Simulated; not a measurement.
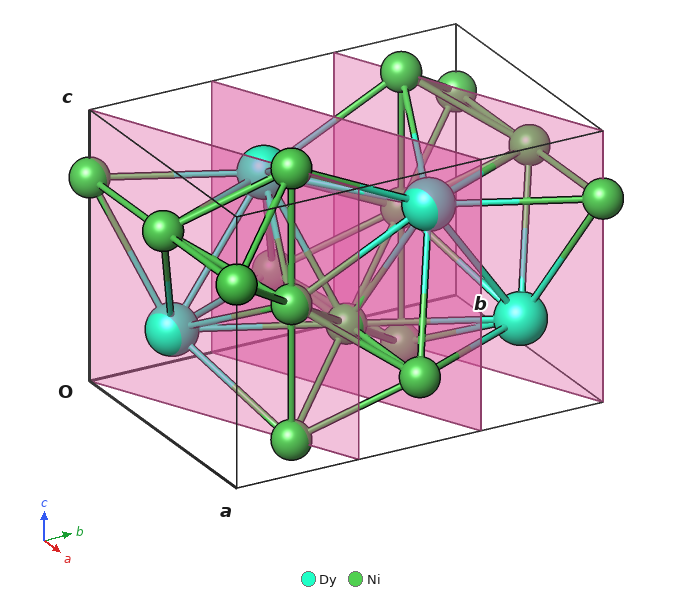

Crystal: DyNi2, the geometry relaxed (final pressure about 3.5 GPa) with the program, DFT, PAW plane waves, pbe+U. Every member of one family of equally spaced planes, hx + ky + lz = a whole number, that cuts the unit cell is shaded (one member passes through the origin O). The drawing is computed from the coordinates (standard cell, symmetry found to 0.002 Å).

a = 5.031 Å, b = 7.115 Å, c = 5.031 Å, α = 90.00°, β = 90.00°, γ = 90.00°.

Q: Which (hkl) family is drawn?

A: (1 −3 0); the opposite sign names the same planes. The member next to the origin meets the axes a at 1, b at −1/3, c never.

Q: What is the spacing?

A: d = 2.145 Å.

Q: Which atoms of the cell lie in these planes (within 0.03 Å)?

A: 6 of the 8 Ni.

Cost: the run behind this (6 atoms in its input) took 21 min of wall time on 2 threads of Arm Neoverse V1. The host was shared with other jobs. The program was a development build.
